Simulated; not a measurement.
# BeGa+ (triplet): wB97M-V, B2PLYP over vertical spin and charge gaps, def2-QZVPP

How well do these functionals follow the top wave-function level for BeGa+ (triplet) over vertical spin and charge gaps?

Program: an electronic-structure code, Gaussian basis. Level of theory: def2-QZVPP, all electrons in the functionals, frozen cores in the correlation of double hybrids and RPA. These are calculated values, not measurements.

The runs, in order: wB97M-V, B2PLYP, at charge 1, triplet; charge 0, doublet; charge 0, quartet; charge 1, singlet; charge 1, quintet.

10 further runs of the same task are left out: 10 set aside as unsound or not needed.

**1. What is computed**

The geometry is a PBE0/def2-TZVP stationary point (not a proven minimum). No spin-orbit coupling is included. The filled d shell of Ga may be among the frozen orbitals whatever the setting's name suggests; the logs give the count.

2 atoms, charge 1, spin multiplicity 3.

Atoms are counted from 1 here; the program's logs count them from 0.

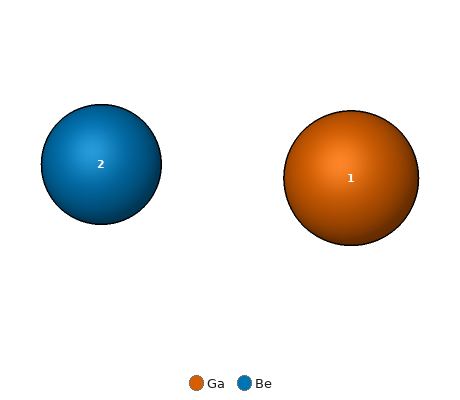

The geometry (gallium orange, beryllium blue); atoms are numbered from 1 in the order of the file.

As a file:

```csv
atom,x (Å),y (Å),z (Å)
Ga1,0.0000,0.0000,0.0000
Be2,0.0000,0.0000,2.6864
```

No dispersion term is added; wB97M-V holds VV10 nonlocal correlation.

The geometry shown and the zero of energy belong to the point charge 1, triplet. The yardstick, RCCSD(T), and other wave-function levels (R restricted, U unrestricted, valence and pair active spaces) come from earlier runs.

**2. wB97M-V, charge 1, triplet**

File in.yaml:

```yaml
crystal:
  periodic: [false, false, false]
  atoms:
    - {symbol: Ga, position_ang: [0.000000, 0.000000, 0.000000]}
    - {symbol: Be, position_ang: [0.000000, 0.000000, 2.686400]}
basis:
  gaussian: {orbitals: "def2-QZVPP.json"}
total_charge: 1
magnetization: {spin_polarized: true, initial_magnetization: 2}
hamiltonian: {xc: {name: wB97M-V}}
output: {orbitals: {seedname: orbitals}}
```

Run with:

```sh
> dft run in.yaml --threads 1 --pin off --events-out ev --progress --plain --max-ram 2393MiB
```

The program printed:

```text
Functional definition: wB97M-V
  name "wB97M-V"
  cite "Mardirossian & Head-Gordon, J. Chem. Phys. 144, 214110 (2016) doi:10.1063/1.4952647"
  cite "Becke, J. Chem. Phys. 107, 8554 (1997) doi:10.1063/1.475007"
  cite "Vydrov & Van Voorhis, J. Chem. Phys. 133, 244103 (2010) doi:10.1063/1.3521275"
  # Of w^i u^j: cxij and so on, Table III.
  parameter omega = 0.3/bohr
  parameter cx = 0.15
  parameter cx01 = 1.007
  parameter cx10 = 0.259
  parameter css00 = 0.443
  parameter css04 = -1.437
  parameter css10 = -4.535
  parameter css20 = -3.390
  parameter css43 = 4.278
  parameter cos00 = 1.000
  parameter cos10 = 1.358
  parameter cos20 = 2.924
  parameter cos21 = -8.812
  parameter cos60 = -1.390
  parameter cos61 = 9.142
  parameter b = 6.0
  parameter c = 0.01
  gx(w, u) = 1 - cx + cx01*u + cx10*w
  gss(w, u) = css00 + css04*u^4 + css10*w + css20*w^2 + css43*w^4*u^3
  gos(w, u) = cos00 + cos10*w + (cos20 + cos21*u)*w^2 + (cos60 + cos61*u)*w^6
  exchange = spin_sum(e_x_unif_sr(omega)*gx(b97_w, b97_u_x)) + cx*exact_x_sr(omega) + exact_x_lr(omega)
  correlation = spin_sum(e_c_pw_mod_same_spin*gss(b97_w, b97_u_same))
      + integral(e_c_pw_mod_opposite_spin*gos(b97_w_opposite, b97_u_opposite)) + vv10(b, c)
735 factors; their error is unknown
155 factors; integrals over basis functions are off by at most 1.2e-4 eV
mean field evaluation 1: about -52765.7464 eV, gradient 6.0e0 eV
mean field evaluation 2: about -52766.0527 eV, gradient 1.8e0 eV
mean field evaluation 4: about -52766.1181 eV, gradient 7.9e-1 eV
mean field evaluation 8: about -52766.1759 eV, gradient 1.9e-1 eV
mean field evaluation 16: about -52766.2697 eV, gradient 1.8e-3 eV
mean field evaluation 32: about -52766.6900 eV, gradient 5.8e-5 eV
mean field -52766.68999685 eV, -1939.1400908370 hartree, gradient 4.2e-6 eV, S^2 2.004015; 3 other end points of the search recorded, 0 dependent functions left out
reference -52766.69004312 eV, -1939.1400925376 hartree; 18, 16 occupied and 107, 109 virtual orbitals, 735 factors
Total energy: -52766.69004312 eV, -1939.1400925376 hartree
```

Wall time 49 s (1 thread of Arm Neoverse V2, shared host); peak memory 0.41 GiB.

From the report: ⟨S²⟩ of the determinant 2.004 (pure triplet: 2.00).

**3. wB97M-V, charge 0, doublet**

in.yaml: that of step 2 with these lines changed.

```diff
@@ -7,4 +7,3 @@
   gaussian: {orbitals: "def2-QZVPP.json"}
-total_charge: 1
-magnetization: {spin_polarized: true, initial_magnetization: 2}
+magnetization: {spin_polarized: true, initial_magnetization: 1}
 hamiltonian: {xc: {name: wB97M-V}}
```

The command is unchanged.

The program printed:

```text
Functional definition: wB97M-V
  name "wB97M-V"
  cite "Mardirossian & Head-Gordon, J. Chem. Phys. 144, 214110 (2016) doi:10.1063/1.4952647"
  cite "Becke, J. Chem. Phys. 107, 8554 (1997) doi:10.1063/1.475007"
  cite "Vydrov & Van Voorhis, J. Chem. Phys. 133, 244103 (2010) doi:10.1063/1.3521275"
  # Of w^i u^j: cxij and so on, Table III.
  parameter omega = 0.3/bohr
  parameter cx = 0.15
  parameter cx01 = 1.007
  parameter cx10 = 0.259
  parameter css00 = 0.443
  parameter css04 = -1.437
  parameter css10 = -4.535
  parameter css20 = -3.390
  parameter css43 = 4.278
  parameter cos00 = 1.000
  parameter cos10 = 1.358
  parameter cos20 = 2.924
  parameter cos21 = -8.812
  parameter cos60 = -1.390
  parameter cos61 = 9.142
  parameter b = 6.0
  parameter c = 0.01
  gx(w, u) = 1 - cx + cx01*u + cx10*w
  gss(w, u) = css00 + css04*u^4 + css10*w + css20*w^2 + css43*w^4*u^3
  gos(w, u) = cos00 + cos10*w + (cos20 + cos21*u)*w^2 + (cos60 + cos61*u)*w^6
  exchange = spin_sum(e_x_unif_sr(omega)*gx(b97_w, b97_u_x)) + cx*exact_x_sr(omega) + exact_x_lr(omega)
  correlation = spin_sum(e_c_pw_mod_same_spin*gss(b97_w, b97_u_same))
      + integral(e_c_pw_mod_opposite_spin*gos(b97_w_opposite, b97_u_opposite)) + vv10(b, c)
735 factors; their error is unknown
155 factors; integrals over basis functions are off by at most 1.2e-4 eV
mean field evaluation 1: about -52774.1705 eV, gradient 8.4e0 eV
mean field evaluation 2: about -52774.2133 eV, gradient 9.3e0 eV
mean field evaluation 4: about -52774.3155 eV, gradient 2.0e-1 eV
mean field evaluation 8: about -52774.4057 eV, gradient 4.2e-2 eV
mean field evaluation 16: about -52774.4060 eV, gradient 1.1e-3 eV
mean field evaluation 32: about -52774.4039 eV, gradient 3.1e-1 eV
mean field -52774.40595812 eV, -1939.4236471838 hartree, gradient 2.1e-6 eV, S^2 0.752938; 4 other end points of the search recorded, 0 dependent functions left out
reference -52774.40599470 eV, -1939.4236485281 hartree; 18, 17 occupied and 107, 108 virtual orbitals, 735 factors
Total energy: -52774.40599470 eV, -1939.4236485281 hartree
```

Wall time 46 s (1 thread of Arm Neoverse V2, shared host); peak memory 0.42 GiB.

From the report: ⟨S²⟩ of the determinant 0.753 (pure doublet: 0.75).

From charge 1, triplet: -744.5 kJ/mol.

**4. wB97M-V, charge 0, quartet**

in.yaml: that of step 3 with these lines changed.

```diff
@@ -7,3 +7,3 @@
   gaussian: {orbitals: "def2-QZVPP.json"}
-magnetization: {spin_polarized: true, initial_magnetization: 1}
+magnetization: {spin_polarized: true, initial_magnetization: 3}
 hamiltonian: {xc: {name: wB97M-V}}
```

Same command.

The program printed:

```text
Functional definition: wB97M-V
  name "wB97M-V"
  cite "Mardirossian & Head-Gordon, J. Chem. Phys. 144, 214110 (2016) doi:10.1063/1.4952647"
  cite "Becke, J. Chem. Phys. 107, 8554 (1997) doi:10.1063/1.475007"
  cite "Vydrov & Van Voorhis, J. Chem. Phys. 133, 244103 (2010) doi:10.1063/1.3521275"
  # Of w^i u^j: cxij and so on, Table III.
  parameter omega = 0.3/bohr
  parameter cx = 0.15
  parameter cx01 = 1.007
  parameter cx10 = 0.259
  parameter css00 = 0.443
  parameter css04 = -1.437
  parameter css10 = -4.535
  parameter css20 = -3.390
  parameter css43 = 4.278
  parameter cos00 = 1.000
  parameter cos10 = 1.358
  parameter cos20 = 2.924
  parameter cos21 = -8.812
  parameter cos60 = -1.390
  parameter cos61 = 9.142
  parameter b = 6.0
  parameter c = 0.01
  gx(w, u) = 1 - cx + cx01*u + cx10*w
  gss(w, u) = css00 + css04*u^4 + css10*w + css20*w^2 + css43*w^4*u^3
  gos(w, u) = cos00 + cos10*w + (cos20 + cos21*u)*w^2 + (cos60 + cos61*u)*w^6
  exchange = spin_sum(e_x_unif_sr(omega)*gx(b97_w, b97_u_x)) + cx*exact_x_sr(omega) + exact_x_lr(omega)
  correlation = spin_sum(e_c_pw_mod_same_spin*gss(b97_w, b97_u_same))
      + integral(e_c_pw_mod_opposite_spin*gos(b97_w_opposite, b97_u_opposite)) + vv10(b, c)
735 factors; their error is unknown
155 factors; integrals over basis functions are off by at most 1.2e-4 eV
mean field evaluation 1: about -52771.1791 eV, gradient 9.8e0 eV
mean field evaluation 2: about -52771.7557 eV, gradient 8.4e0 eV
mean field evaluation 4: about -52772.1364 eV, gradient 9.5e-1 eV
mean field evaluation 8: about -52772.2484 eV, gradient 1.3e-1 eV
mean field evaluation 16: about -52772.3433 eV, gradient 1.5e-3 eV
mean field evaluation 32: about -52772.7022 eV, gradient 1.4e-4 eV
mean field evaluation 64: about -52772.5632 eV, gradient 1.3e0 eV
mean field -52772.70215068 eV, -1939.3610334153 hartree, gradient 3.0e-6 eV, S^2 3.753921; 6 other end points of the search recorded, 0 dependent functions left out
reference -52772.70218516 eV, -1939.3610346823 hartree; 19, 16 occupied and 106, 109 virtual orbitals, 735 factors
Total energy: -52772.70218516 eV, -1939.3610346823 hartree
```

Wall time 49 s (1 thread of Arm Neoverse V2, shared host); peak memory 0.42 GiB.

From the report: ⟨S²⟩ of the determinant 3.754 (pure quartet: 3.75).

From charge 1, triplet: -580.1 kJ/mol.

**5. wB97M-V, charge 1, singlet**

in.yaml: that of step 4 with these lines changed.

```diff
@@ -7,3 +7,4 @@
   gaussian: {orbitals: "def2-QZVPP.json"}
-magnetization: {spin_polarized: true, initial_magnetization: 3}
+total_charge: 1
+magnetization: {spin_polarized: true, initial_magnetization: 0}
 hamiltonian: {xc: {name: wB97M-V}}
```

The command is unchanged.

The program printed:

```text
Functional definition: wB97M-V
  name "wB97M-V"
  cite "Mardirossian & Head-Gordon, J. Chem. Phys. 144, 214110 (2016) doi:10.1063/1.4952647"
  cite "Becke, J. Chem. Phys. 107, 8554 (1997) doi:10.1063/1.475007"
  cite "Vydrov & Van Voorhis, J. Chem. Phys. 133, 244103 (2010) doi:10.1063/1.3521275"
  # Of w^i u^j: cxij and so on, Table III.
  parameter omega = 0.3/bohr
  parameter cx = 0.15
  parameter cx01 = 1.007
  parameter cx10 = 0.259
  parameter css00 = 0.443
  parameter css04 = -1.437
  parameter css10 = -4.535
  parameter css20 = -3.390
  parameter css43 = 4.278
  parameter cos00 = 1.000
  parameter cos10 = 1.358
  parameter cos20 = 2.924
  parameter cos21 = -8.812
  parameter cos60 = -1.390
  parameter cos61 = 9.142
  parameter b = 6.0
  parameter c = 0.01
  gx(w, u) = 1 - cx + cx01*u + cx10*w
  gss(w, u) = css00 + css04*u^4 + css10*w + css20*w^2 + css43*w^4*u^3
  gos(w, u) = cos00 + cos10*w + (cos20 + cos21*u)*w^2 + (cos60 + cos61*u)*w^6
  exchange = spin_sum(e_x_unif_sr(omega)*gx(b97_w, b97_u_x)) + cx*exact_x_sr(omega) + exact_x_lr(omega)
  correlation = spin_sum(e_c_pw_mod_same_spin*gss(b97_w, b97_u_same))
      + integral(e_c_pw_mod_opposite_spin*gos(b97_w_opposite, b97_u_opposite)) + vv10(b, c)
735 factors; their error is unknown
155 factors; integrals over basis functions are off by at most 1.2e-4 eV
mean field evaluation 1: about -52768.5406 eV, gradient 4.3e0 eV
mean field evaluation 2: about -52768.6173 eV, gradient 2.3e0 eV
mean field evaluation 4: about -52768.6268 eV, gradient 2.5e-1 eV
mean field evaluation 8: about -52768.7159 eV, gradient 1.1e-2 eV
mean field evaluation 16: about -52768.5260 eV, gradient 1.5e0 eV
mean field -52768.71593360 eV, -1939.2145426395 hartree, gradient 9.8e-6 eV, S^2 0.000000; 1 other end points of the search recorded, 0 dependent functions left out
reference -52768.71598185 eV, -1939.2145444126 hartree; 17, 17 occupied and 108, 108 virtual orbitals, 735 factors
Total energy: -52768.71598185 eV, -1939.2145444126 hartree
```

Run time: 11 s. Hardware: 1 thread of Arm Neoverse V2, shared host; peak memory 0.32 GiB.

From the report: ⟨S²⟩ of the determinant 0.000 (pure singlet: 0.00).

From charge 1, triplet: -195.5 kJ/mol.

**6. wB97M-V, charge 1, quintet**

in.yaml: that of step 5 with these lines changed.

```diff
@@ -8,3 +8,3 @@
 total_charge: 1
-magnetization: {spin_polarized: true, initial_magnetization: 0}
+magnetization: {spin_polarized: true, initial_magnetization: 4}
 hamiltonian: {xc: {name: wB97M-V}}
```

Same command.

The program printed:

```text
Functional definition: wB97M-V
  name "wB97M-V"
  cite "Mardirossian & Head-Gordon, J. Chem. Phys. 144, 214110 (2016) doi:10.1063/1.4952647"
  cite "Becke, J. Chem. Phys. 107, 8554 (1997) doi:10.1063/1.475007"
  cite "Vydrov & Van Voorhis, J. Chem. Phys. 133, 244103 (2010) doi:10.1063/1.3521275"
  # Of w^i u^j: cxij and so on, Table III.
  parameter omega = 0.3/bohr
  parameter cx = 0.15
  parameter cx01 = 1.007
  parameter cx10 = 0.259
  parameter css00 = 0.443
  parameter css04 = -1.437
  parameter css10 = -4.535
  parameter css20 = -3.390
  parameter css43 = 4.278
  parameter cos00 = 1.000
  parameter cos10 = 1.358
  parameter cos20 = 2.924
  parameter cos21 = -8.812
  parameter cos60 = -1.390
  parameter cos61 = 9.142
  parameter b = 6.0
  parameter c = 0.01
  gx(w, u) = 1 - cx + cx01*u + cx10*w
  gss(w, u) = css00 + css04*u^4 + css10*w + css20*w^2 + css43*w^4*u^3
  gos(w, u) = cos00 + cos10*w + (cos20 + cos21*u)*w^2 + (cos60 + cos61*u)*w^6
  exchange = spin_sum(e_x_unif_sr(omega)*gx(b97_w, b97_u_x)) + cx*exact_x_sr(omega) + exact_x_lr(omega)
  correlation = spin_sum(e_c_pw_mod_same_spin*gss(b97_w, b97_u_same))
      + integral(e_c_pw_mod_opposite_spin*gos(b97_w_opposite, b97_u_opposite)) + vv10(b, c)
735 factors; their error is unknown
155 factors; integrals over basis functions are off by at most 1.2e-4 eV
mean field evaluation 1: about -52760.6432 eV, gradient 6.9e0 eV
mean field evaluation 2: about -52760.9186 eV, gradient 3.7e0 eV
mean field evaluation 4: about -52760.9627 eV, gradient 5.0e-1 eV
mean field evaluation 8: about -52760.9760 eV, gradient 5.6e-2 eV
mean field evaluation 16: about -52761.0655 eV, gradient 3.9e-5 eV
mean field evaluation 32: about -52761.3069 eV, gradient 1.3e-5 eV
mean field -52761.30689117 eV, -1938.9422653521 hartree, gradient 3.4e-6 eV, S^2 6.001059; 3 other end points of the search recorded, 0 dependent functions left out
reference -52761.30693533 eV, -1938.9422669752 hartree; 19, 15 occupied and 106, 110 virtual orbitals, 735 factors
Total energy: -52761.30693533 eV, -1938.9422669752 hartree
```

Wall time 45 s (1 thread of Arm Neoverse V2, shared host); peak memory 0.41 GiB.

From the report: ⟨S²⟩ of the determinant 6.001 (pure quintet: 6.00).

From charge 1, triplet: +519.4 kJ/mol.

[end of part 1 of 2]
